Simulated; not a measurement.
# Charge state +1 of F_Br in CsBr (Pm-3m), part 2 of 3

How does the lattice of CsBr (Pm-3m) respond to F_Br at charge +1, and which states lie at the filling edge? The model is a cell of 54 host atoms with 1 Br taken out and 1 F put in.

Plane-wave PAW DFT, PBEsol; relaxation and single points of a defect supercell at fixed charge in a uniform background.

So far: The starting structure; Relaxing the atoms, PBEsol.

### Step 3. Geometry

Level of this step: plane-wave PAW DFT, PBEsol; relaxation of all atoms of a defect supercell at fixed charge in a uniform background; PAW set soft_1.

Random displacements of about 0.05 Å break the site symmetry at the start, so that the relaxation can reach a distorted minimum if there is one. Forces are taken at one point at (¼, ¼, ¼). The cell holds 1 electron fewer than the neutral one, with a uniform background that keeps it neutral on the whole. The electron count is odd, so at least one spin is unpaired; this run locks the moment at 1 μB.

Run again with a Fermi–Dirac width of 0.01 eV in place of fixed occupations.

qp1_M1.relax_smeared/input.yaml reads:

```yaml
crystal:
  lattice:
    - [4.24264393, 0.0, 0.0]
    - [0.0, 4.24264393, 0.0]
    - [0.0, 0.0, 4.24264393]
  atoms:
    - { symbol: Cs, position: [0.0, 0.0, 0.0] }
    - { symbol: Br, position: [0.5, 0.5, 0.5] }
  supercell: [3, 3, 3]
  defects: [{ substitution: { at: 27, symbol: F } }]
total_charge: 1
basis:
  ecutwfc: 420
  xc_grid: 2
hamiltonian:
  xc: pbesol
  pseudopotentials: { kind: paw, paw: { folder: soft_1 }, xc_functional: pbe }
kpoints:
  mp_grid: { grid: [1, 1, 1], shift: [0.25, 0.25, 0.25] }
magnetization:
  spin_polarized: true
  initial_magnetization: 1
  spin_locking: { lock_magnetization: hard }
scf:
  occupations: { method: fermi_dirac, width: 0.01 }
  max_iter: 100
output:
  forces: true
  charged_corrections: { epsilon: 2.98, static_epsilon: 12.13 }
relax:
  f_tol: 0.02
  max_steps: 80
  random_displacement: { amplitude: 0.05, seed: 8109 }
checkpoint:
  write: "../qp1_M1.relax_smeared.run"
  compress: false
  write_wavefunctions: true
  write_every: 100000
```

The run is started by

```sh
$ dft run input.yaml --threads 4 --pin off --max-ram 15073MiB --backend cpu --events-out ev --progress --plain --runs-dir out
```

Numbers of over 12 decimals in the logs are rounded to 6 here.

The program printed:

```text
[...]
Crystal: 54 atoms, lattice volume = 2061.928 Å³
Basis set: ecut = 420 eV, 40339 PW (Γ), exchange–correlation on 180×180×180 points (8 copies of the dense FFT grid, shifted against one another)
Bands: 270, of which v1, the nominal top of the filled ones, is band 216 counted from 1 (215 counted from 0)
Symmetry: 1 space group operations
k-points: 1
[...]
Starting moments: Σ|m| = 1 μB on 54 of 54 sites
[...]
SCF iter   1: F=—  HF=-222918.307486 eV  |F-HF|=—  |Δ(HF+E_count)|=         —  Δρ=5.32e-2 (↑5.32e-2 ↓5.29e-2)  dr2=4.39e2  dr2_m=2.37e-3  M=1.000 μB ∫|m|=1.001 μB  β_m=0.30  ethr=3.10e-3  ⟨swp⟩=12.0  Hψ=3137  notcnv=0
[...]
SCF iter  24: F=-222866.444607 eV  HF=-222866.444609 eV  |F-HF|=1.56e-6  |Δ(HF+E_count)|=   3.61e-6  Δρ=7.01e-6 (↑7.69e-7 ↓7.01e-6)  dr2=1.72e-6  dr2_m=2.37e-7  M=1.000 μB ∫|m|=1.030 μB  ethr=2.32e-9  ⟨swp⟩=3.0  Hψ=1375  notcnv=0
SCF 1 converged in 24 iterations: F = -222866.444607 eV  dr2 = 1.72e-6
[...]
relax step   1: F+E_penalty+E_count = -222866.44460717 eV  Δ(F+E_penalty+E_count) = +0.000e0 eV  max|allowed force component| = 1.433e-1 eV/Å  Δτ_max = 0.0000 Å  (24 SCF iters, dr2 threshold 1.00e-5 eV, accepted)
[... the SCF cycles and remarks between the steps are left out from here to the last step ...]
relax step   2: F+E_penalty+E_count = -222866.56416984 eV  Δ(F+E_penalty+E_count) = -1.196e-1 eV  max|allowed force component| = 8.170e-2 eV/Å  Δτ_max = 0.0748 Å  (14 SCF iters, dr2 threshold 1.28e-6 eV, accepted)
relax step   3: F+E_penalty+E_count = -222866.62767104 eV  Δ(F+E_penalty+E_count) = -6.350e-2 eV  max|allowed force component| = 1.661e-2 eV/Å  Δτ_max = 0.1013 Å  (10 SCF iters, dr2 threshold 4.17e-7 eV, accepted)
relax step   4: F+E_penalty+E_count = -222866.62767108 eV  Δ(F+E_penalty+E_count) = -4.677e-8 eV  max|allowed force component| = 1.657e-2 eV/Å  Δτ_max = 0.0000 Å  (3 SCF iters, accepted)
relax step   5: F+E_penalty+E_count = -222866.62975396 eV  Δ(F+E_penalty+E_count) = -2.083e-3 eV  max|allowed force component| = 3.550e-3 eV/Å  Δτ_max = 0.0247 Å  (9 SCF iters, accepted)
relax step   6: F+E_penalty+E_count = -222866.62982200 eV  Δ(F+E_penalty+E_count) = -6.804e-5 eV  max|allowed force component| = 4.912e-3 eV/Å  Δτ_max = 0.0036 Å  (7 SCF iters, accepted)
relax step   7: F+E_penalty+E_count = -222866.62996655 eV  Δ(F+E_penalty+E_count) = -1.446e-4 eV  max|allowed force component| = 1.078e-2 eV/Å  Δτ_max = 0.0136 Å  (7 SCF iters, accepted)
relax step   8: F+E_penalty+E_count = -222866.63052594 eV  Δ(F+E_penalty+E_count) = -5.594e-4 eV  max|allowed force component| = 2.257e-2 eV/Å  Δτ_max = 0.0253 Å  (8 SCF iters, accepted)
relax step   9: F+E_penalty+E_count = -222866.63288694 eV  Δ(F+E_penalty+E_count) = -2.361e-3 eV  max|allowed force component| = 4.608e-2 eV/Å  Δτ_max = 0.0528 Å  (9 SCF iters, dr2 threshold 5.10e-7 eV, accepted)
relax step  10: F+E_penalty+E_count = -222866.64255345 eV  Δ(F+E_penalty+E_count) = -9.667e-3 eV  max|allowed force component| = 9.007e-2 eV/Å  Δτ_max = 0.1075 Å  (11 SCF iters, dr2 threshold 2.12e-6 eV, accepted)
relax step  11: F+E_penalty+E_count = -222866.68008792 eV  Δ(F+E_penalty+E_count) = -3.753e-2 eV  max|allowed force component| = 1.522e-1 eV/Å  Δτ_max = 0.1948 Å  (14 SCF iters, dr2 threshold 8.11e-6 eV, accepted)
relax step  12: F+E_penalty+E_count = -222866.72456400 eV  Δ(F+E_penalty+E_count) = -4.448e-2 eV  max|allowed force component| = 1.345e-1 eV/Å  Δτ_max = 0.1981 Å  (11 SCF iters, dr2 threshold 2.32e-5 eV, accepted)
relax step  13: F+E_penalty+E_count = -222866.76208358 eV  Δ(F+E_penalty+E_count) = -3.752e-2 eV  max|allowed force component| = 8.483e-2 eV/Å  Δτ_max = 0.1952 Å  (13 SCF iters, dr2 threshold 1.41e-5 eV, accepted)
relax step  14: F+E_penalty+E_count = -222866.79483237 eV  Δ(F+E_penalty+E_count) = -3.275e-2 eV  max|allowed force component| = 5.744e-2 eV/Å  Δτ_max = 0.1968 Å  (16 SCF iters, dr2 threshold 2.86e-6 eV, accepted)
relax step  15: F+E_penalty+E_count = -222866.81289972 eV  Δ(F+E_penalty+E_count) = -1.807e-2 eV  max|allowed force component| = 2.794e-2 eV/Å  Δτ_max = 0.2000 Å  (18 SCF iters, dr2 threshold 1.31e-6 eV, accepted)
relax step  16: F+E_penalty+E_count = -222866.81478295 eV  Δ(F+E_penalty+E_count) = -1.883e-3 eV  max|allowed force component| = 4.769e-2 eV/Å  Δτ_max = 0.0968 Å  (19 SCF iters, accepted)
relax step  17: F+E_penalty+E_count = -222866.81613153 eV  Δ(F+E_penalty+E_count) = -1.349e-3 eV  max|allowed force component| = 7.941e-3 eV/Å  Δτ_max = 0.0390 Å  (15 SCF iters, dr2 threshold 5.38e-7 eV, accepted)
[...]
SCF iter   2: F=-222866.816132 eV  HF=-222866.816132 eV  |F-HF|=8.73e-10  |Δ(HF+E_count)|=  3.49e-10  Δρ=2.51e-7 (↑1.14e-7 ↓2.51e-7)  dr2=4.05e-9  dr2_m=1.87e-10  M=1.000 μB ∫|m|=1.028 μB  ethr=2.33e-12  ⟨swp⟩=2.0  Hψ=919  notcnv=0
SCF 18 converged in 2 iterations: F = -222866.816132 eV  dr2 = 4.05e-9
relax step  18: F+E_penalty+E_count = -222866.81613153 eV  Δ(F+E_penalty+E_count) = -4.540e-9 eV  max|allowed force component| = 7.966e-3 eV/Å  Δτ_max = 0.0000 Å  (2 SCF iters, accepted)
NSCF: frozen V_eff on 1 k-points
the band table was solved once a step of the walk had ended and its energy, with any forces and stress, was formed, with the checks that follow a solve (2555 applications of the Hamiltonian). They found nothing against the state; [...]
SCF converged after 2 iterations
Magnetization: 1.0000 μB (216.0000 up, 215.0000 down)
Absolute magnetization: 1.0214 μB (∫|ρ↑−ρ↓|, with the PAW one-centre terms)
[...]
Per-site moments (μB) at R_I (Å): [(0.000961638, 1.512988), (0.021043, 1.478752), (0.000971943, 1.513518), [... 51 left out ...]
Free energy (F): -222866.816132 eV
[...]
Internal energy: -222866.798742 eV  (E = F + TS)
E sigma→0 (E₀):  -222866.807437 eV
Entropy (-TS):   -0.017390 eV (-0.322 meV/atom)
Fermi energy:    3.099743 (↑ 5.568690, ↓ 3.098842) eV
[...]
--- Forces (eV/Å), atoms counted from 1 ---
  atom   1  Cs    -0.00130599    -0.00023164     0.00035791
  atom   2  Br     0.00080634     0.00069587     0.00056052
  [... 24 atoms left out ...]
  atom  27  Cs    -0.00068359    -0.00213650    -0.00338382
  atom  28  F     -0.00658132     0.00028354    -0.00239569
  atom  29  Cs    -0.00003756    -0.00296134     0.00273969
  [... 3 atoms left out ...]
  atom  33  Cs    -0.00084804     0.00232088    -0.00309103
  atom  34  Br    -0.00055269    -0.00215849     0.00003468
  atom  35  Cs     0.00000690     0.00302198     0.00242572
  [... 9 atoms left out ...]
  atom  45  Cs     0.00249477    -0.00253641    -0.00221277
  [... 1 atom left out ...]
  atom  47  Cs     0.00326582    -0.00285048     0.00432910
  [... 3 atoms left out ...]
  atom  51  Cs     0.00272067     0.00235876    -0.00270321
  [... 1 atom left out ...]
  atom  53  Cs     0.00267348     0.00230923     0.00460299
  [... 1 atom left out ...]
  max |Σ_I F_I| component: 1.36e-5 eV/Å
--- Charged-cell corrections in eV (Makov–Payne, q = +1.000 e, ε = 12.130) ---
[...]
E_corr1          = +0.132315  (monopole, q²α_M/2εL)
[...]
--- Band table (eV) ---
[...]
--- Relaxed structure (18 steps of the walk, 18 accepted, 0 SCFs on fresh bases) ---
  F+E_penalty+E_count = -222866.81613153 eV   max|allowed force component| = 7.966e-3 eV/Å
  atoms:
    - { symbol: Cs, position: [-0.003296, 9.490395555981873e-5, -0.000231] }
    - { symbol: Br, position: [0.165106, 0.165869, 0.165561] }
    [... 24 atoms left out ...]
    - { symbol: Cs, position: [0.328269, 0.328183, 0.327920] }
    - { symbol: F, position: [0.596205, 0.500305, 0.500106] }
    - { symbol: Cs, position: [0.328038, 0.328115, 0.671691] }
    [... 3 atoms left out ...]
    - { symbol: Cs, position: [0.328108, 0.672052, 0.327772] }
    - { symbol: Br, position: [0.494437, 0.829139, 0.499685] }
    - { symbol: Cs, position: [0.328172, 0.672070, 0.671780] }
    [... 9 atoms left out ...]
    - { symbol: Cs, position: [0.663305, 0.344940, 0.344566] }
    [... 1 atom left out ...]
    - { symbol: Cs, position: [0.662996, 0.345137, 0.654784] }
    [... 3 atoms left out ...]
    - { symbol: Cs, position: [0.663033, 0.655220, 0.344773] }
    [... 1 atom left out ...]
    - { symbol: Cs, position: [0.663197, 0.655650, 0.655199] }
    [... 1 atom left out ...]
```

The job ended after 22 min (4 threads of Arm Neoverse V1, shared host; peak memory 5.5 GiB; 88 min of CPU time).

Step by step:

```csv
step,energy less that of the first step (eV),largest force component (eV/Å)
1,0.0000,0.1433
2,-0.1196,0.0817
3,-0.1831,0.0166
4,-0.1831,0.0166
5,-0.1851,0.0036
6,-0.1852,0.0049
7,-0.1854,0.0108
8,-0.1859,0.0226
9,-0.1883,0.0461
10,-0.1979,0.0901
11,-0.2355,0.1522
12,-0.2800,0.1345
13,-0.3175,0.0848
14,-0.3502,0.0574
15,-0.3683,0.0279
16,-0.3702,0.0477
17,-0.3715,0.0079
18,-0.3715,0.0080
```

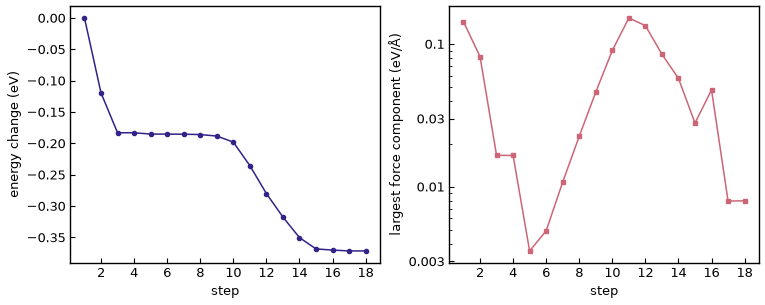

Energy and largest force along the relaxation.

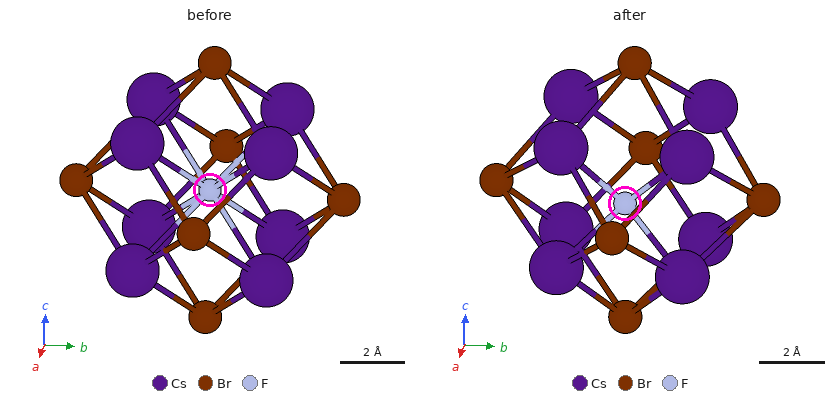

Before and after: the atoms that start within 5 Å of the centre. F28, which moves most, is ringed if it is among them.

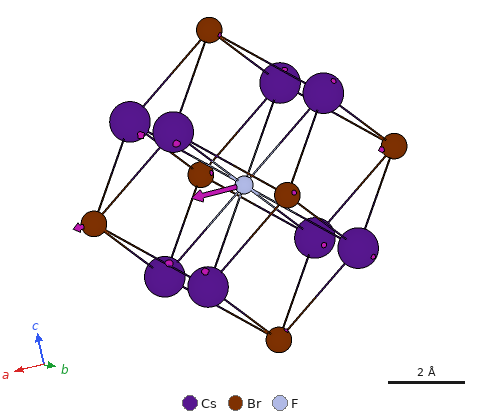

Displacements in the relaxation from the typed sites near the centre, scaled, the mean shift taken out; the longest in the cell stands for 1.23 Å.

The atoms that moved most (Å, from the sites as typed, ahead of the random displacement, the mean shift of all atoms taken out):

```csv
atom,dx,dy,dz,length
F28,1.225,0.002,0.004,1.225
Br46,0.298,0.001,0.000,0.298
Cs47,-0.046,0.149,-0.148,0.215
Cs51,-0.046,-0.147,0.148,0.214
Cs45,-0.042,0.146,0.146,0.211
Cs53,-0.044,-0.142,-0.143,0.206
Br10,0.159,-0.002,-0.003,0.159
Cs29,-0.067,-0.068,0.067,0.116
```

The largest force component ends at 0.0080 eV/Å, within the tolerance of 0.02 eV/Å. The energy fell by 0.37 eV, counted from the randomly displaced start.

Neighbours of F28 at the end:

```csv
atom,distance (Å)
Cs47,2.915
Cs51,2.919
Cs53,2.921
Cs45,2.926
Br46,3.315
Br30,4.380
Br34,4.381
Br22,4.386
Br26,4.387
```

[end of part 2 of 3]

[Logs are printed without paths, hosts, clocks, repeated set-up lines and the standing remarks that a program may print on its own settings, such as how far it seeks lower states.]

[Hosts, paths, dates, database ids (printed as entryN), source tags and the programs' standing remarks are cut or masked in the printed files.]

[A defect's name tells the site on which it was built; relaxed atoms can leave that site.]

[For some hosts the program warned that the k-mesh of the response run may be too coarse for force constants and the static dielectric constant; such warnings are not shown here.]
